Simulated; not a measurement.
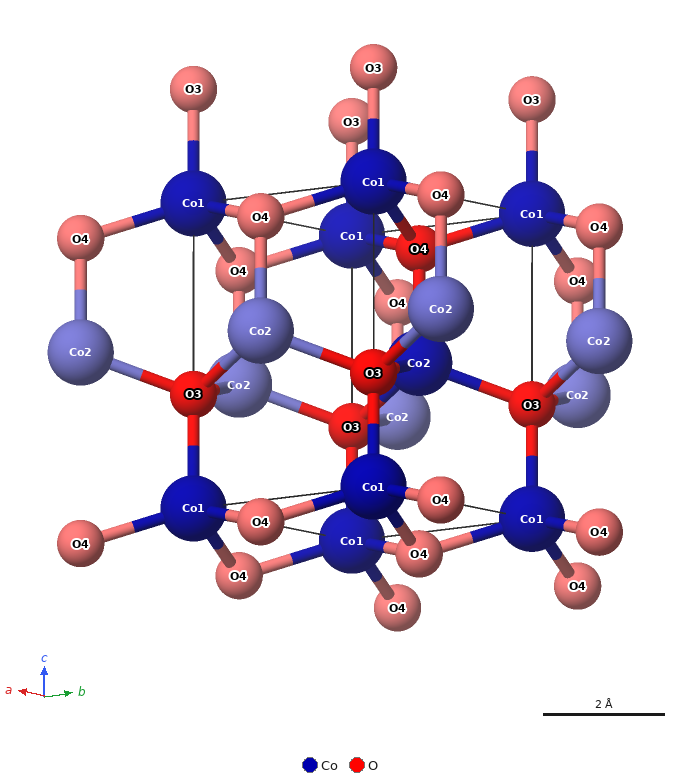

The structure as given in the input (ball-and-stick view of the cell of the calculation, seen at an oblique angle; neighbours outside the cell are drawn fainter; atoms are numbered from 1 in the order of the input).

**Run report: CoO, single-point calculation**

System: CoO (4 atoms in the cell).
Method: DFT, PBE, plane waves, PAW, Ueff = 3.32 eV on Co d, spin-polarised.

The structure derives from a Materials Project entry. Figures and captions count atoms from 1; the log counts them from 0 in places.

## Output
```
Co: projections on atomic orbitals take those of the free atom [Ne] 3s2 3p6 3d7 4s2, of charge +0.00 (hamiltonian.pseudopotentials.projection_atoms); the dataset's partial waves leave at most 1.4e-6 of an orbital's norm unspanned inside its sphere
O: projections on atomic orbitals take those of the free atom [He] 2s2 2p4, of charge +0.00 (hamiltonian.pseudopotentials.projection_atoms); the dataset's partial waves leave at most 1.9e-8 of an orbital's norm unspanned inside its sphere
Engine: dft, x86_64-unknown-linux-gnu
Pseudopotentials: kind: paw
Pseudopotential: Co, paw, valence charge 17, recommended cutoff 420 eV (normal), Co.paw
Pseudopotential: O, paw, valence charge 6, recommended cutoff 420 eV (normal), O.paw
Functional definition: PBE
  parameter kappa = 0.804
  parameter beta = 0.06672455060314922
  exchange = pbe_x(kappa = kappa, mu = beta*pi^2/3)
  correlation = pbe_c(beta = beta)
Crystal: 4 atoms, lattice volume = 48.068 Å³
Basis set: ecut = 420 eV, 941 PW (Γ), exchange–correlation on 48×48×72 points (8 copies of the dense FFT grid, shifted against one another)
Bands: 31, of which v1, the nominal top of the filled ones, is band 23 counted from 1 (22 counted from 0)
Symmetry: 6 space group operations
Space group: P3m1 (ITA 156), of the structure as read, at distance tolerance 3.6e-5 Å
Magnetic group: BNS 186.206 (UNI 1436), of the structure as read, at distance tolerance 3.6e-5 Å
k-points: 100 of 864 (time reversal used)
Non-local potential: Co, projectors of the file, l = 0: 3, l = 1: 2, l = 2: 3, l = 3: 1
Non-local potential: O, projectors of the file, l = 0: 2, l = 1: 2, l = 2: 1
PAW form: soft (Blöchl's): semilocal exchange-correlation on the pseudo side does not see the compensation charge
PAW one-centre angular grid: Co, 590 points (default); XC on 64 Gauss nodes
PAW one-centre angular grid: O, 110 points (default); XC on 64 Gauss nodes
Initial density: superposition of atomic densities (chi_scale 0.1, normalization cell, long waves kept (reshape's long-wave potential 0.00 eV rms))
Starting moments: Σ|m| = 5.32 μB on 2 of 4 sites
Starting magnetic order: altermagnet, g-wave, bulk spin-momentum locking; spin-degenerate planes through Γ normal to [0 0 1], [1 -1 0], [1 2 0], [2 1 0] of the run's lattice
Initial wavefunctions: pseudopotential atomic-orbital guess
Functional: x = pbe(κ = 0.804, μ = 0.2195149727645171), c = pbe(β = 0.06672455060314922)
SCF iter   1: F=—  HF=-11385.068283 eV  |F-HF|=—  |Δ(HF+E_count)|=         —  Δρ=2.03e-1 (↑2.03e-1 ↓2.03e-1)  dr2=4.96e1  dr2_m=3.96e0  M=0.000 μB ∫|m|=3.288 μB  β_m=0.30  ethr=3.10e-3  ⟨swp⟩=5.0  Hψ=23139  notcnv=0
preconditioner: auto → Kerker (q_TF=auto, 2.708 Å⁻¹)  [metal: Δε(μ)=0.004 eV  Ē_g=11.600 eV  σ=0.020 eV  W_gap=0.13  n_scr=22 (ndim 8)  ℏωp=29.3 eV  f_vac=0.000  D(μ)=6.92/eV (n_scr^D=110)]
spin=Collinear: Kerker preconditioning applied to the charge; magnetization (m = ρ↑ − ρ↓) channel mixes plain (no charge-response kernel on spin).
SCF iter   2: F=—  HF=-11380.820960 eV  |F-HF|=—  |Δ(HF+E_count)|=    4.25e0  Δρ=6.98e-2 (↑6.98e-2 ↓6.98e-2)  dr2=2.53e0  dr2_m=9.25e-1  M=-0.000 μB ∫|m|=5.389 μB  β_m=1.00  ethr=3.10e-3  ⟨swp⟩=3.0  Hψ=14646  notcnv=0  defer=476
SCF iter   3: F=—  HF=-11381.253255 eV  |F-HF|=—  |Δ(HF+E_count)|=   4.32e-1  Δρ=3.57e-2 (↑3.57e-2 ↓3.57e-2)  dr2=1.11e0  dr2_m=3.48e-2  M=0.000 μB ∫|m|=5.432 μB  β_m=1.00  ethr=3.10e-3  ⟨swp⟩=2.0  Hψ=10250  notcnv=0  defer=554
SCF iter   4: F=—  HF=-11382.374523 eV  |F-HF|=—  |Δ(HF+E_count)|=    1.12e0  Δρ=3.67e-2 (↑3.67e-2 ↓3.67e-2)  dr2=1.45e0  dr2_m=9.98e-3  M=0.000 μB ∫|m|=5.343 μB  β_m=0.30  ethr=2.41e-3  ⟨swp⟩=3.1  Hψ=12897  notcnv=0  defer=554
Mixer restart at iter 4: flushing history
spin-set hold released at iteration 4 (site moments contracting): the magnetisation degrees of freedom join the quasi-Newton model from the next iteration; the mixer history was flushed
SCF iter   5: F=—  HF=-11382.498723 eV  |F-HF|=—  |Δ(HF+E_count)|=   1.24e-1  Δρ=1.32e-2 (↑1.32e-2 ↓1.32e-2)  dr2=1.01e-1  dr2_m=2.56e-2  M=0.000 μB ∫|m|=5.521 μB  β_m=0.40  ethr=2.41e-3  ⟨swp⟩=2.1  Hψ=10260  notcnv=0  defer=548
SCF iter   6: F=—  HF=-11382.904711 eV  |F-HF|=—  |Δ(HF+E_count)|=         —  Δρ=1.08e-2 (↑1.08e-2 ↓1.08e-2)  dr2=7.56e-2  dr2_m=2.92e-2  M=0.000 μB ∫|m|=5.578 μB  β_m=0.40  ethr=2.20e-4  ⟨swp⟩=2.6  Hψ=8569  notcnv=0  defer=548
Mixer restart at iter 6: flushing history
SCF iter   7: F=—  HF=-11383.072761 eV  |F-HF|=—  |Δ(HF+E_count)|=   1.68e-1  Δρ=8.12e-3 (↑8.12e-3 ↓8.12e-3)  dr2=4.12e-2  dr2_m=1.90e-2  M=0.000 μB ∫|m|=5.600 μB  β_m=0.70  ethr=1.64e-4  ⟨swp⟩=2.0  Hψ=8680  notcnv=0  defer=546
Mixer restart at iter 7: flushing history
SCF iter   8: F=—  HF=-11380.162050 eV  |F-HF|=—  |Δ(HF+E_count)|=         —  Δρ=2.09e-3 (↑2.09e-3 ↓2.09e-3)  dr2=2.94e-3  dr2_m=7.81e-4  M=0.000 μB ∫|m|=5.641 μB  β_m=1.00  ethr=8.95e-5  ⟨swp⟩=3.0  Hψ=10890  notcnv=0  defer=550
Mixer restart at iter 8: flushing history
SCF iter   9: F=—  HF=-11383.193330 eV  |F-HF|=—  |Δ(HF+E_count)|=    3.03e0  Δρ=2.12e-3 (↑2.12e-3 ↓2.12e-3)  dr2=4.23e-3  dr2_m=1.82e-4  M=0.000 μB ∫|m|=5.629 μB  β_m=0.70  ethr=1.09e-4  ⟨swp⟩=2.0  Hψ=9129  notcnv=0  defer=552
SCF iter  10: F=—  HF=-11383.193254 eV  |F-HF|=—  |Δ(HF+E_count)|=   7.67e-5  Δρ=1.14e-3 (↑1.14e-3 ↓1.14e-3)  dr2=1.14e-3  dr2_m=4.92e-5  M=0.000 μB ∫|m|=5.632 μB  β_m=0.60  ethr=9.20e-6  ⟨swp⟩=2.0  Hψ=13451  notcnv=0  defer=552
SCF iter  11: F=—  HF=-11383.192885 eV  |F-HF|=—  |Δ(HF+E_count)|=   3.68e-4  Δρ=4.73e-4 (↑4.73e-4 ↓4.73e-4)  dr2=2.98e-4  dr2_m=3.03e-5  M=0.000 μB ∫|m|=5.629 μB  β_m=0.76  ethr=2.48e-6  ⟨swp⟩=2.0  Hψ=10898  notcnv=0  defer=552
SCF iter  12: F=—  HF=-11383.193004 eV  |F-HF|=—  |Δ(HF+E_count)|=   1.19e-4  Δρ=2.05e-4 (↑2.05e-4 ↓2.05e-4)  dr2=8.86e-5  dr2_m=6.32e-7  M=0.000 μB ∫|m|=5.630 μB  β_m=0.71  ethr=6.48e-7  ⟨swp⟩=2.0  Hψ=8482  notcnv=0  defer=552
SCF iter  13: F=—  HF=-11383.193021 eV  |F-HF|=—  |Δ(HF+E_count)|=   1.65e-5  Δρ=1.03e-4 (↑1.03e-4 ↓1.03e-4)  dr2=1.88e-5  dr2_m=2.63e-7  M=0.000 μB ∫|m|=5.630 μB  β_m=0.86  ethr=1.93e-7  ⟨swp⟩=2.0  Hψ=8039  notcnv=0  defer=552
SCF iter  14: F=—  HF=-11383.193038 eV  |F-HF|=—  |Δ(HF+E_count)|=   1.72e-5  Δρ=2.19e-5 (↑2.19e-5 ↓2.18e-5)  dr2=7.67e-7  dr2_m=9.65e-9  M=0.000 μB ∫|m|=5.630 μB  β_m=0.93  ethr=4.08e-8  ⟨swp⟩=2.0  Hψ=8300  notcnv=0  defer=552
SCF iter  15: F=—  HF=-11383.193039 eV  |F-HF|=—  |Δ(HF+E_count)|=         —  Δρ=1.14e-5 (↑1.10e-5 ↓1.14e-5)  dr2=1.27e-7  dr2_m=5.87e-9  M=0.000 μB ∫|m|=5.630 μB  β_m=1.00  ethr=1.67e-9  ⟨swp⟩=2.0  Hψ=9158  notcnv=0  defer=552
Mixer restart at iter 15: flushing history
SCF iter  16: F=—  HF=-11381.835074 eV  |F-HF|=—  |Δ(HF+E_count)|=         —  Δρ=1.87e-2 (↑1.87e-2 ↓9.12e-6)  dr2=1.55e-1  dr2_m=3.83e-2  M=0.000 μB ∫|m|=5.530 μB  ethr=1.09e-4  ⟨swp⟩=1.6  Hψ=6800  notcnv=0  defer=552
Mixer restart at iter 16: flushing history
SCF iter  17: F=—  HF=-11383.193039 eV  |F-HF|=—  |Δ(HF+E_count)|=         —  Δρ=1.18e-5 (↑1.15e-5 ↓1.18e-5)  dr2=1.42e-7  dr2_m=4.67e-9  M=0.000 μB ∫|m|=5.630 μB  β_m=0.93  ethr=2.77e-10  ⟨swp⟩=5.0  Hψ=20143  notcnv=0  defer=545
SCF iter  18: F=—  HF=-11383.193039 eV  |F-HF|=—  |Δ(HF+E_count)|=   3.05e-8  Δρ=1.00e-5 (↑1.00e-5 ↓9.79e-6)  dr2=1.00e-7  dr2_m=9.66e-10  M=0.000 μB ∫|m|=5.630 μB  β_m=0.76  ethr=2.77e-10  ⟨swp⟩=2.0  Hψ=12400  notcnv=0  defer=545
SCF iter  19: F=—  HF=-11383.193039 eV  |F-HF|=—  |Δ(HF+E_count)|=         —  Δρ=2.94e-6 (↑2.82e-6 ↓2.94e-6)  dr2=1.62e-8  dr2_m=3.41e-10  M=0.000 μB ∫|m|=5.630 μB  β_m=1.00  ethr=2.18e-10  ⟨swp⟩=2.0  Hψ=9545  notcnv=0  defer=545
Mixer restart at iter 19: flushing history
SCF iter  20: F=—  HF=-11381.835095 eV  |F-HF|=—  |Δ(HF+E_count)|=         —  Δρ=1.87e-2 (↑3.01e-6 ↓1.87e-2)  dr2=1.55e-1  dr2_m=3.84e-2  M=0.000 μB ∫|m|=5.530 μB  ethr=1.09e-4  ⟨swp⟩=1.6  Hψ=6794  notcnv=0  defer=536
Mixer restart at iter 20: flushing history
SCF iter  21: F=—  HF=-11383.193039 eV  |F-HF|=—  |Δ(HF+E_count)|=         —  Δρ=3.19e-6 (↑3.15e-6 ↓3.19e-6)  dr2=1.90e-8  dr2_m=1.96e-10  M=0.000 μB ∫|m|=5.630 μB  β_m=0.76  ethr=3.52e-11  ⟨swp⟩=3.0  Hψ=17991  notcnv=0  defer=545
SCF iter  22: F=—  HF=-11383.193039 eV  |F-HF|=—  |Δ(HF+E_count)|=   4.99e-9  Δρ=2.93e-6 (↑2.93e-6 ↓2.83e-6)  dr2=1.19e-8  dr2_m=1.27e-10  M=0.000 μB ∫|m|=5.630 μB  β_m=0.70  ethr=3.52e-11  ⟨swp⟩=2.2  Hψ=10750  notcnv=0  defer=545
SCF iter  23: F=-11383.193039 eV  HF=-11383.193039 eV  |F-HF|=1.67e-9  |Δ(HF+E_count)|=  2.49e-10  Δρ=1.26e-6 (↑1.26e-6 ↓1.26e-6)  dr2=4.07e-9  dr2_m=1.82e-11  M=0.000 μB ∫|m|=5.630 μB  ethr=2.59e-11  ⟨swp⟩=5.7  Hψ=22545  notcnv=0
SCF 1 converged in 23 iterations: F = -11383.193039 eV  dr2 = 4.07e-9
  greatest PAW one-centre occupation: 1.003 electrons in one spin orbital (limit 2), on the Co atom at site 1 (counted from 0), in its partial waves of l = 1
SCF converged after 23 iterations
Magnetization: 0.0000 μB (23.0000 up, 23.0000 down)
Absolute magnetization: 5.6251 μB (∫|ρ↑−ρ↓|, with the PAW one-centre terms)
Spin contamination: 2.9352 ħ² per cell (⟨S²⟩ above its minimum at these occupations)
Per-site moments (μB) at R_I (Å): [(-2.4063267469654557, 0.8087028147238489), (2.406326849953018, 0.8087028285794416), (0.09547906632824474, 0.8087028147238489), (-0.09547923136073282, 0.8087028285794416)]
Free energy (F): -11383.193039 eV
Harris-Foulkes:  -11383.193039 eV  (|F-HF|=1.67e-9)
Internal energy: -11383.193039 eV  (E = F + TS)
E sigma→0 (E₀):  -11383.193039 eV
Fermi energy:    10.178778 eV
--- Per-component energies (eV) ---
  E_band       = -786.536139
  E_kinetic    = 1235.497210
  E_local      = -7904.523369  (includes V_loc(G=0)·N_el)
  E_nonlocal   = 1027.091965
  E_hartree    = 3260.635436
  E_xc         = -457.056885
  E_vxc        = -587.130976  (∫ρ·V_xc dr)
  E_hubbard    = 1.232089  (on-site DFT+U / exact-exchange correction)
  E_vhub       = -21.809085  (the Hubbard potential's part of the band-sum identity)
  E_paw        = -3353.836183  (= ΣΔE_a)
  E_vpaw       = -1056.935755  (= ΣTr[D̂ρ^β])
  E_aug_tail   = 0.005349  (compensation charges beyond the density's cutoff)
  E_ewald      = -5192.238651
  E_smearing   = -0.000000  (= −TS)
  E_closure    = -0.000000  (closes the sum)
  Σ components = -11383.193039   (vs F -11383.193039, Δ=0.00e0)
--- Forces (eV/Å), atoms counted from 1 ---
  atom   1  Co     0.00000000     0.00000000     0.00513547
  atom   2  Co     0.00000000    -0.00000000     0.00513459
  atom   3  O      0.00000000     0.00000000    -0.00514886
  atom   4  O      0.00000000    -0.00000000    -0.00514860
  max |Σ_I F_I| component: 2.74e-5 eV/Å
--- Stress (GPa, compression-positive) ---
        4.006971       0.000000      -0.000000
        0.000000       4.006971      -0.000000
       -0.000000      -0.000000       4.056188
  P = ⅓ Tr σ = 4.0234 GPa (40.234 kbar)
--- Band table (eV; the first three rows and the last of 200) ---
  k-point 0 ↑: bands = ["-86.4329", "-83.3116", "-49.7675", "-49.6849", "-49.6849", "-46.6876", "-46.6419", "-46.6419", "-8.8165", "-8.1728", "3.7892", "3.7892", "3.8436", "4.4794", "5.8281", "5.8281", "6.7551", "6.7551", "8.1128", "8.1128", "8.2920", "9.5246", "9.5246", "10.7404", "13.0814", "13.6694", "13.6694", "15.8908", "17.8871", "23.6716", "23.6716"]
  k-point 1 ↑: bands = ["-86.4330", "-83.3117", "-49.7675", "-49.6849", "-49.6849", "-46.6876", "-46.6420", "-46.6420", "-8.7777", "-8.2126", "3.6877", "3.7845", "3.7845", "4.6093", "5.8036", "5.8036", "6.8060", "6.8060", "8.0846", "8.0846", "8.2051", "9.5473", "9.5473", "11.0934", "13.0954", "13.6515", "13.6515", "15.4112", "18.3591", "23.5785", "23.6445"]
  k-point 2 ↑: bands = ["-86.4330", "-83.3116", "-49.7675", "-49.6849", "-49.6849", "-46.6876", "-46.6419", "-46.6419", "-8.6755", "-8.3164", "3.4797", "3.7755", "3.7755", "4.7516", "5.7600", "5.7600", "6.9092", "6.9092", "8.0228", "8.0228", "8.1052", "9.5938", "9.5938", "11.8844", "13.1196", "13.6156", "13.6156", "14.5219", "19.3115", "22.0174", "23.6199"]
  k-point 99 ↓: bands = ["-86.4321", "-83.3107", "-49.7662", "-49.6942", "-49.6925", "-46.6859", "-46.6529", "-46.6506", "-8.1965", "-7.9368", "4.0092", "4.0122", "4.2278", "4.8322", "4.9068", "5.5612", "5.7076", "6.8705", "7.7194", "7.8285", "7.8835", "8.6711", "8.8240", "11.6066", "12.6933", "12.7888", "17.4535", "18.3369", "18.4555", "18.6180", "19.1879"]
Occupation matrices written to [file]
```

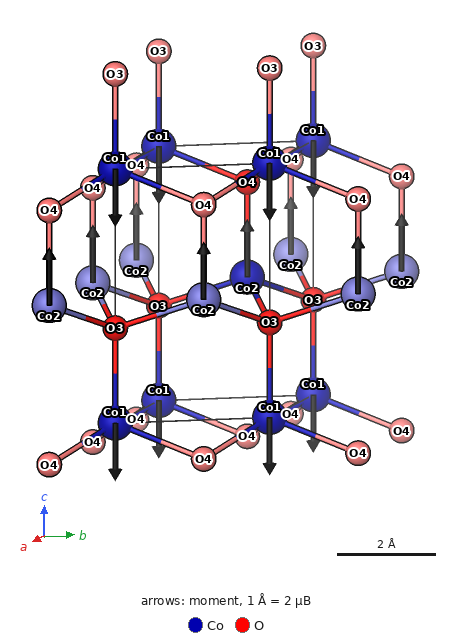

Magnetic moments of the sites as black arrows (ball-and-stick view of the cell of the calculation, seen slightly off an axis; neighbours outside the cell are drawn fainter; atoms are numbered from 1 in the order of the input); small moments hardly show. The run is collinear, so the axis drawn is arbitrary. Site moments: Co2 (2.41 μB); Co1 (−2.41 μB); O4 (−0.10 μB); O3 (0.10 μB). They are counted near the atoms and needn't add up to the moment of the cell.

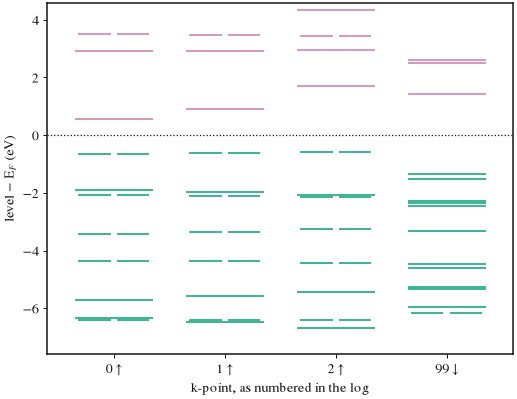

Kohn–Sham levels near the Fermi level (dotted) at the few k-points that the log prints; levels within 0.02 eV of each other stand side by side. Among these points the highest filled and lowest empty levels are 1.15 eV apart; the gap on the full mesh, 1.12 eV, has an edge at a point that isn't printed.

The run was set up as follows.

## The input
```yaml
crystal:
  lattice:
    - [3.2520017971, 0.0, 0.0]
    - [-1.6260008986, 2.8163161695, 0.0]
    - [0.0, 0.0, 5.2483306027]
  atoms:
    - { symbol: Co, position: [0.0, 0.0, 0.0007273694], spin: -2.66 }
    - { symbol: Co, position: [0.3333333333, 0.6666666667, 0.500727362], spin: 2.66 }
    - { symbol: O, position: [0.0, 0.0, 0.3742731348] }
    - { symbol: O, position: [0.3333333333, 0.6666666667, 0.8742731338] }
basis:
  ecutwfc: 420
kpoints:
  mp_grid: { grid: [12, 12, 6] }
hamiltonian:
  xc: pbe
  hubbard: { sites: [{ species: Co, l: d, u_eff: 3.32 }] }
scf:
  occupations: { method: gaussian, width: 0.02 }
  algorithm: density_mixing
output:
  forces: true
  eigenvalues: true
  stress: true
magnetization:
  spin_polarized: true
```

Launched with:
```bash
dft run input.yaml --threads 1 --pin off --max-ram 2560MiB --backend cpu --events-out ev --progress --plain --runs-dir out
```

## Summary

| quantity | value |
| --- | --- |
| outcome | converged |
| space group (tolerance 0.01 Å) | P6₃mc (186) |
| electrons treated | 46 |
| free energy | −11383.1930 eV |
| Fermi energy | 10.179 eV |
| gap on the k-point mesh | 1.12 eV |
| net moment of the cell | 0.00 μB |
| integrated absolute moment | 5.63 μB |
| pressure | 4.02 GPa |
| largest force (length of the vector) | 0.005 eV/Å |
| hardware | 1 thread of Intel Xeon (Granite Rapids), 32 GiB of memory available, shared host |
| wall time | 43 s |
| peak memory | 0.66 GiB |

Settings chosen away from the usual ones: scf.algorithm set to density_mixing. Warnings of the run: the state was not tested for a lower one.
